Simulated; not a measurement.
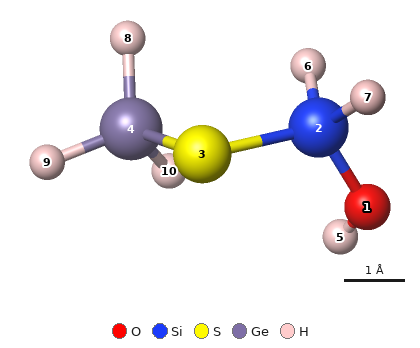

Fig. 1: The starting structure (ball-and-stick view, seen at a tilt; atoms are numbered from 1 in the order of the input). Sticks mark near contacts. Bond lengths as drawn: Ge–H 1.55 Å, Ge–S 2.25 Å, H–O 0.97 Å, H–Si 1.49 to 1.51 Å, O–Si 1.68 Å and S–Si 2.17 Å.

**Geometry relaxation of GeSiH$_{6}$SO**

- system: GeSiH$_{6}$SO, SMILES O[SiH2][S][GeH3]
- method: RKS PBE0-D4/def2-TZVP

The geometry: PBE-D4/def2-SVP start. Figures and captions count atoms from 1; the log counts them from 0 in places.

Input file
```yaml
crystal:
  periodic: [false, false, false]
  atoms:
    - {symbol: O, position_ang: [-1.017085, 1.600201, -1.576168]}
    - {symbol: Si, position_ang: [0.314680, 1.363001, -0.585134]}
    - {symbol: S, position_ang: [1.239626, -0.581875, -0.808282]}
    - {symbol: Ge, position_ang: [0.178801, -1.638542, 0.876531]}
    - {symbol: H, position_ang: [-1.736571, 0.952698, -1.467403]}
    - {symbol: H, position_ang: [-0.040124, 1.529589, 0.870674]}
    - {symbol: H, position_ang: [1.310184, 2.384382, -1.030574]}
    - {symbol: H, position_ang: [0.714354, -1.140048, 2.242651]}
    - {symbol: H, position_ang: [0.468418, -3.148837, 0.691776]}
    - {symbol: H, position_ang: [-1.349282, -1.371668, 0.788728]}
basis:
  gaussian: {orbitals: def2-TZVP}
hamiltonian: {xc: pbe0, dispersion: d4}
relax: {f_tol: 0.005, max_steps: 150}
```

Run on 4 threads of INTEL XEON PLATINUM @ 2.30GHz, 23 GiB of memory available, shared host.

Launched with:
```bash
dft run in.yaml --threads 4 --pin off --events-out ev --progress --plain --max-ram 10444MiB
```

What the program printed
```
Functional definition: PBE0
  name "PBE0"
  cite "Adamo & Barone, J. Chem. Phys. 110, 6158 (1999) doi:10.1063/1.478522"
  cite "Perdew, Burke & Ernzerhof, Phys. Rev. Lett. 77, 3865 (1996) doi:10.1103/PhysRevLett.77.3865"
  parent pbe
  parameter a = 0.25
  parameter kappa = 0.804
  parameter beta = 0.06672455060314922
  exchange = (1 - a)*pbe_x(kappa = kappa, mu = beta*pi^2/3) + a*exact_x
  correlation = pbe_c(beta = beta)
1355 factors; their error is unknown
mean field evaluation 1: about -77358.7158 eV, gradient 5.4e1 eV
mean field evaluation 2: about -77349.3271 eV, gradient 8.9e1 eV
mean field evaluation 4: about -77363.1526 eV, gradient 3.9e0 eV
mean field evaluation 8: about -77363.1765 eV, gradient 3.2e-2 eV
mean field evaluation 16: about -77363.5070 eV, gradient 1.4e-4 eV
mean field -77363.50701115 eV, -2843.0564437914 hartree, gradient 1.4e-5 eV, S^2 0.000000; 0 other end points of the search recorded, 0 dependent functions left out
the calculation of the forces begins
reference -77363.50704472 eV, -2843.0564450251 hartree; 38, 38 occupied and 151, 151 virtual orbitals, 1355 factors
relax step   1: F+E_penalty+E_count = -77363.72213264 eV  Δ(F+E_penalty+E_count) = +0.000e0 eV  max|allowed force component| = 7.372e-1 eV/Å  Δτ_max = 0.0000 Å  (28 SCF iters, accepted)
these checks for a lower state are left out or cut short: starts, cluster_reference, orbital_swaps, neighbouring_geometries, increment
1355 factors; their error is unknown
mean field -77363.54920444 eV, -2843.0579943661 hartree, gradient 9.3e-6 eV, S^2 0.000000; 0 other end points of the search recorded, 0 dependent functions left out
the calculation of the forces begins
reference -77363.54923770 eV, -2843.0579955884 hartree; 38, 38 occupied and 151, 151 virtual orbitals, 1355 factors
relax step   2: F+E_penalty+E_count = -77363.76669516 eV  Δ(F+E_penalty+E_count) = -4.456e-2 eV  max|allowed force component| = 4.030e-1 eV/Å  Δτ_max = 0.0606 Å  (31 SCF iters, accepted)
these checks for a lower state are left out or cut short: starts, cluster_reference, orbital_swaps, neighbouring_geometries, increment
1355 factors; their error is unknown
mean field evaluation 32: about -77363.5557 eV, gradient 9.1e-6 eV
mean field -77363.55570960 eV, -2843.0582334265 hartree, gradient 9.1e-6 eV, S^2 0.000000; 0 other end points of the search recorded, 0 dependent functions left out
the calculation of the forces begins
reference -77363.55574280 eV, -2843.0582346464 hartree; 38, 38 occupied and 151, 151 virtual orbitals, 1355 factors
relax step   3: F+E_penalty+E_count = -77363.77337673 eV  Δ(F+E_penalty+E_count) = -6.682e-3 eV  max|allowed force component| = 1.187e-1 eV/Å  Δτ_max = 0.0146 Å  (31 SCF iters, accepted)
these checks for a lower state are left out or cut short: starts, cluster_reference, orbital_swaps, neighbouring_geometries, increment
1355 factors; their error is unknown
mean field -77363.55662518 eV, -2843.0582670732 hartree, gradient 9.0e-6 eV, S^2 0.000000; 0 other end points of the search recorded, 0 dependent functions left out
the calculation of the forces begins
reference -77363.55665836 eV, -2843.0582682926 hartree; 38, 38 occupied and 151, 151 virtual orbitals, 1355 factors
relax step   4: F+E_penalty+E_count = -77363.77450163 eV  Δ(F+E_penalty+E_count) = -1.125e-3 eV  max|allowed force component| = 5.057e-2 eV/Å  Δτ_max = 0.0099 Å  (31 SCF iters, accepted)
these checks for a lower state are left out or cut short: starts, cluster_reference, orbital_swaps, neighbouring_geometries, increment
1355 factors; their error is unknown
mean field -77363.55726954 eV, -2843.0582907530 hartree, gradient 8.8e-6 eV, S^2 0.000000; 0 other end points of the search recorded, 0 dependent functions left out
the calculation of the forces begins
reference -77363.55730272 eV, -2843.0582919725 hartree; 38, 38 occupied and 151, 151 virtual orbitals, 1355 factors
relax step   5: F+E_penalty+E_count = -77363.77504727 eV  Δ(F+E_penalty+E_count) = -5.456e-4 eV  max|allowed force component| = 7.981e-2 eV/Å  Δτ_max = 0.0382 Å  (30 SCF iters, accepted)
these checks for a lower state are left out or cut short: starts, cluster_reference, orbital_swaps, neighbouring_geometries, increment
1355 factors; their error is unknown
mean field -77363.55781237 eV, -2843.0583107015 hartree, gradient 8.9e-6 eV, S^2 0.000000; 0 other end points of the search recorded, 0 dependent functions left out
the calculation of the forces begins
reference -77363.55784559 eV, -2843.0583119224 hartree; 38, 38 occupied and 151, 151 virtual orbitals, 1355 factors
relax step   6: F+E_penalty+E_count = -77363.77556874 eV  Δ(F+E_penalty+E_count) = -5.215e-4 eV  max|allowed force component| = 2.533e-2 eV/Å  Δτ_max = 0.0248 Å  (31 SCF iters, accepted)
these checks for a lower state are left out or cut short: starts, cluster_reference, orbital_swaps, neighbouring_geometries, increment
1355 factors; their error is unknown
mean field -77363.55785274 eV, -2843.0583121853 hartree, gradient 8.9e-6 eV, S^2 0.000000; 0 other end points of the search recorded, 0 dependent functions left out
the calculation of the forces begins
reference -77363.55788597 eV, -2843.0583134063 hartree; 38, 38 occupied and 151, 151 virtual orbitals, 1355 factors
relax step   7: F+E_penalty+E_count = -77363.77564967 eV  Δ(F+E_penalty+E_count) = -8.094e-5 eV  max|allowed force component| = 4.456e-3 eV/Å  Δτ_max = 0.0053 Å  (31 SCF iters, accepted)
1355 factors; their error is unknown
mean field evaluation 64: about -77350.3237 eV, gradient 8.7e1 eV
```

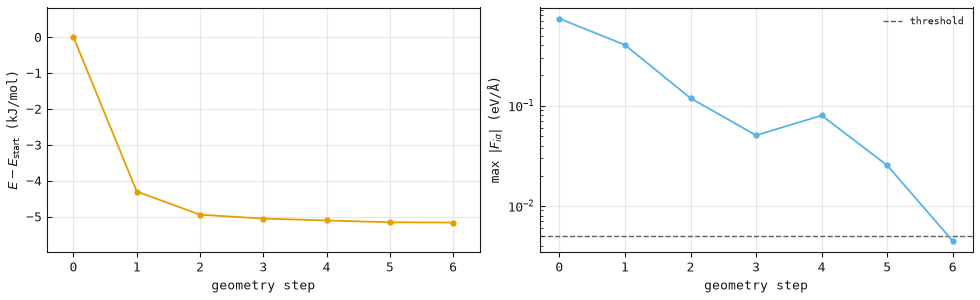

Fig. 2: Progress of the relaxation, step by step (the first geometry is step 0 here and step 1 in the log).

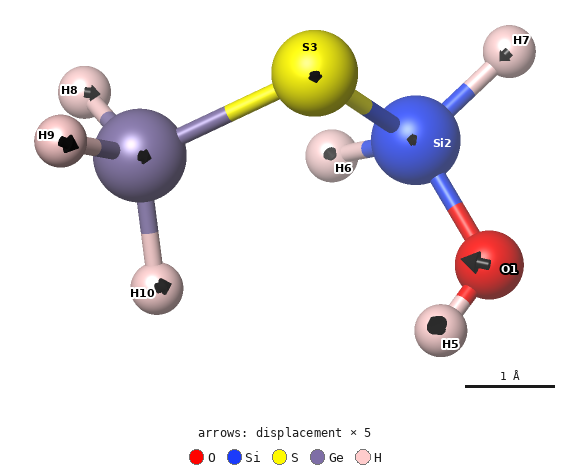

Fig. 3: The starting structure with the displacements as black arrows, magnified 5 times (ball-and-stick view, seen at a tilt). The two geometries are laid on each other by the best rigid fit. The atom that moves furthest after the best rigid fit is O1 (0.070 Å). Largest moves by element: O 0.070 Å, H 0.061 Å, Ge 0.031 Å, S 0.026 Å, Si 0.021 Å. Distances before and after: O1–Si2 1.677 → 1.641 Å, Si2–S3 2.165 → 2.132 Å, S3–Ge4 2.254 → 2.227 Å, Si2–H6 1.508 → 1.488 Å. Among the angles that change: Si2–O1–H5 115.3° → 118.0°. The energy falls by 5.16 kJ/mol in 6 geometry steps. The largest force component goes from 0.74 to 0.0045 eV/Å. (Atoms are counted from 1 in the order of the input.)

```
mean field -77363.55785274 eV, -2843.0583121853 hartree, gradient 4.5e-5 eV, S^2 0.000000; 1 other end points of the search recorded, 0 dependent functions left out
the calculation of the forces begins
reference -77363.55788597 eV, -2843.0583134063 hartree; 38, 38 occupied and 151, 151 virtual orbitals, 1355 factors
Total energy: -77363.77568290 eV, -2843.0663172959 hartree
Atom 0 at    -1.007489     1.566568    -1.515992 Å, force    -0.000398     0.000113     0.000486 eV/Å
Atom 1 at     0.316807     1.346055    -0.572111 Å, force    -0.004456    -0.001894    -0.001941 eV/Å
Atom 2 at     1.216026    -0.572584    -0.805665 Å, force     0.001371    -0.001617     0.000488 eV/Å
Atom 3 at     0.171638    -1.611305     0.864266 Å, force    -0.001922     0.002356    -0.000565 eV/Å
Atom 4 at    -1.700314     0.905264    -1.480508 Å, force     0.002977     0.000865    -0.000090 eV/Å
Atom 5 at    -0.024658     1.507739     0.867416 Å, force     0.000285     0.000584     0.001042 eV/Å
Atom 6 at     1.287696     2.366450    -1.017430 Å, force     0.000475    -0.000042     0.000752 eV/Å
Atom 7 at     0.711559    -1.117370     2.213343 Å, force     0.000999     0.000205    -0.000452 eV/Å
Atom 8 at     0.451594    -3.106599     0.672795 Å, force     0.000731    -0.000256    -0.000778 eV/Å
Atom 9 at    -1.339858    -1.335316     0.776684 Å, force    -0.000061    -0.000313     0.001058 eV/Å
Dipole moment:    -0.263216    -0.230556     0.266485 e Å
```

Trajectory as extended XYZ (Å, eV, eV/Å), 7 frames, from step=1 to step=7
```
10
Properties=species:S:1:pos:R:3:forces:R:3 step=1 energy=-77363.72213
O    -1.0171    1.6002   -1.5762    0.2479  -0.6662   0.7372
Si    0.3147    1.3630   -0.5851   -0.3195  -0.0337  -0.4015
S     1.2396   -0.5819   -0.8083   -0.4338   0.2648   0.3232
Ge    0.1788   -1.6385    0.8765    0.0480   0.0368  -0.0697
H    -1.7366    0.9527   -1.4674    0.5248   0.4827  -0.1034
H    -0.0401    1.5296    0.8707    0.0277  -0.0458  -0.3537
H     1.3102    2.3844   -1.0306   -0.2268  -0.2096   0.0910
H     0.7144   -1.1400    2.2427   -0.0757  -0.0642  -0.2274
H     0.4684   -3.1488    0.6918   -0.0382   0.2633   0.0097
H    -1.3493   -1.3717    0.7887    0.2457  -0.0281  -0.0054
10
Properties=species:S:1:pos:R:3:forces:R:3 step=2 energy=-77363.76669
O    -1.0080    1.5648   -1.5423    0.3079  -0.2274   0.4030
Si    0.3257    1.3486   -0.5742   -0.3761   0.0130  -0.3232
S     1.2221   -0.5782   -0.8026   -0.0449   0.0957   0.0316
Ge    0.1680   -1.6138    0.8658    0.0305   0.0080  -0.0278
H    -1.7064    0.9097   -1.4372    0.1221   0.1536  -0.0644
H    -0.0381    1.5068    0.8639    0.0276   0.0100  -0.0673
H     1.2987    2.3711   -1.0218   -0.0501  -0.0497   0.0342
H     0.7061   -1.1127    2.2149   -0.0229  -0.0185  -0.0199
H     0.4594   -3.1079    0.6694   -0.0193   0.0254   0.0218
H    -1.3446   -1.3396    0.7671    0.0251  -0.0100   0.0121
10
Properties=species:S:1:pos:R:3:forces:R:3 step=3 energy=-77363.77338
O    -1.0045    1.5727   -1.5306    0.1090  -0.1035   0.1160
Si    0.3187    1.3407   -0.5783   -0.0915   0.1187  -0.0760
S     1.2198   -0.5744   -0.8062    0.0141  -0.0250  -0.0148
Ge    0.1740   -1.6115    0.8622   -0.0151  -0.0108   0.0168
H    -1.6995    0.9173   -1.4464   -0.0558   0.0223  -0.0564
H    -0.0380    1.5049    0.8559    0.0053  -0.0136   0.0287
H     1.2893    2.3625   -1.0165    0.0300   0.0079  -0.0058
H     0.7034   -1.1157    2.2136    0.0169   0.0145   0.0105
H     0.4569   -3.1061    0.6788    0.0092  -0.0178  -0.0117
H    -1.3371   -1.3416    0.7704   -0.0219   0.0073  -0.0074
10
Properties=species:S:1:pos:R:3:forces:R:3 step=4 energy=-77363.77450
O    -1.0032    1.5654   -1.5268    0.0106  -0.0506   0.0500
Si    0.3186    1.3454   -0.5767    0.0000   0.0365  -0.0098
S     1.2180   -0.5718   -0.8053    0.0173  -0.0246  -0.0096
Ge    0.1705   -1.6109    0.8619    0.0008   0.0038   0.0025
H    -1.6966    0.9078   -1.4469   -0.0399   0.0230  -0.0493
H    -0.0343    1.5044    0.8599    0.0058   0.0067   0.0120
H     1.2909    2.3653   -1.0180    0.0086   0.0069   0.0009
H     0.7057   -1.1121    2.2109   -0.0008  -0.0007   0.0044
H     0.4547   -3.1057    0.6746    0.0011  -0.0017  -0.0022
H    -1.3413   -1.3389    0.7692   -0.0036   0.0008   0.0010
10
Properties=species:S:1:pos:R:3:forces:R:3 step=5 energy=-77363.77505
O    -1.0021    1.5606   -1.5254    0.0436   0.0572  -0.0116
Si    0.3193    1.3430   -0.5758   -0.0798  -0.0480   0.0034
S     1.2207   -0.5748   -0.8042    0.0141  -0.0051   0.0000
Ge    0.1746   -1.6114    0.8656   -0.0024   0.0033  -0.0095
H    -1.7187    0.9272   -1.4713    0.0199  -0.0231   0.0194
H    -0.0368    1.4994    0.8609    0.0139   0.0112   0.0029
H     1.2942    2.3630   -1.0119   -0.0102   0.0075  -0.0125
H     0.7123   -1.1146    2.2144    0.0009  -0.0010   0.0026
H     0.4564   -3.1065    0.6756    0.0005  -0.0016   0.0028
H    -1.3369   -1.3369    0.7750   -0.0004  -0.0005   0.0026
10
Properties=species:S:1:pos:R:3:forces:R:3 step=6 energy=-77363.77557
O    -1.0074    1.5668   -1.5150   -0.0053  -0.0034  -0.0053
Si    0.3167    1.3445   -0.5719    0.0253   0.0216  -0.0228
S     1.2196   -0.5727   -0.8028   -0.0064   0.0027  -0.0032
Ge    0.1715   -1.6121    0.8640    0.0035  -0.0094   0.0014
H    -1.7032    0.9090   -1.4781   -0.0064  -0.0077   0.0011
H    -0.0222    1.5103    0.8666   -0.0077  -0.0041   0.0210
H     1.2861    2.3653   -1.0209    0.0013  -0.0075   0.0058
H     0.7082   -1.1175    2.2141    0.0012  -0.0001   0.0015
H     0.4536   -3.1076    0.6732   -0.0026   0.0085   0.0010
H    -1.3398   -1.3371    0.7736   -0.0029  -0.0004  -0.0005
10
Properties=species:S:1:pos:R:3:forces:R:3 step=7 energy=-77363.77565
O    -1.0075    1.5666   -1.5160   -0.0004   0.0001   0.0005
Si    0.3168    1.3461   -0.5721   -0.0045  -0.0019  -0.0019
S     1.2160   -0.5726   -0.8057    0.0014  -0.0016   0.0005
Ge    0.1716   -1.6113    0.8643   -0.0019   0.0024  -0.0006
H    -1.7003    0.9053   -1.4805    0.0030   0.0009  -0.0001
H    -0.0247    1.5077    0.8674    0.0003   0.0006   0.0010
H     1.2877    2.3664   -1.0174    0.0005   0.0000   0.0008
H     0.7116   -1.1174    2.2133    0.0010   0.0002  -0.0005
H     0.4516   -3.1066    0.6728    0.0007  -0.0003  -0.0008
H    -1.3399   -1.3353    0.7767   -0.0001  -0.0003   0.0011
```

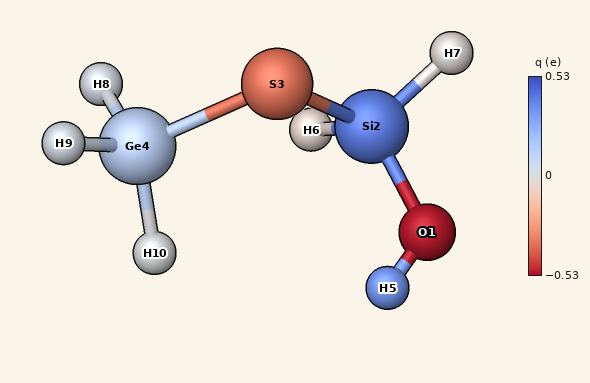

Fig. 4: Mulliken charges, as the colour of each atom (ball-and-stick view, seen at a tilt; atoms are numbered from 1 in the order of the input; Mulliken charges depend strongly on the basis). By element: O −0.51, Si +0.40, S −0.35, Ge +0.12 and H −0.04 to +0.32 e.

Summary

| quantity | value |
| --- | --- |
| outcome | converged |
| total energy | −77363.7757 eV |
| mean-field energy | −77363.5579 eV |
| dispersion energy | −0.2178 eV |
| SCF solution under orbital rotations | stable |
| largest force (length of the vector) at the end | 0.005 eV/Å |
| dipole moment | 2.11 D |
| wall time | 16 s (CPU time 54 s) |
| peak memory | 0.6 GiB |

Hardware: 4 threads of Intel Xeon Platinum 8581C. The machine was shared, and the program was a development build.
